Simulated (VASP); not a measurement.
# Density of states of Ti₃AlC₂

Ti₃AlC₂, hexagonal, space group P6₃/mmc (No. 194), a = 3.072 Å and c = 18.608 Å. An r²SCAN calculation by VASP (12 × 12 × 2 k-points). Zero is the Fermi level.

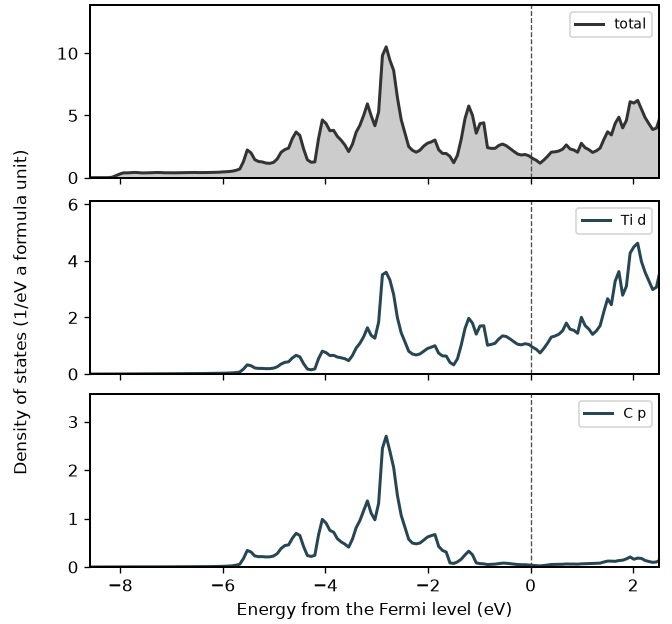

The density of states at the Fermi level is 1.6 per eV and formula unit; within 0.3 eV of it the states are mostly Ti d (about 60 %). By $\gamma = \pi^2 k_B^2 N(E_F)/3$ this means an electronic heat capacity of 3.7 mJ/(mol K²) times the temperature, before electron–phonon coupling raises it. The filled states reach without a break from zero down to about −8.1 eV and hold 19 electrons a formula unit. The run's other 28 electrons a formula unit lie deeper. Shares are parts of the total, and like the curves by orbital they count only what lies inside spheres round the atoms.

Measured cost: 1.7 min on 8 MPI ranks of Intel Xeon 6975P-C (Granite Rapids), shared host (VASP, SCF and DOS, r2SCAN, Ti3AlC2, 12 atoms, k-mesh 12×12×2, cutoff 520 eV).
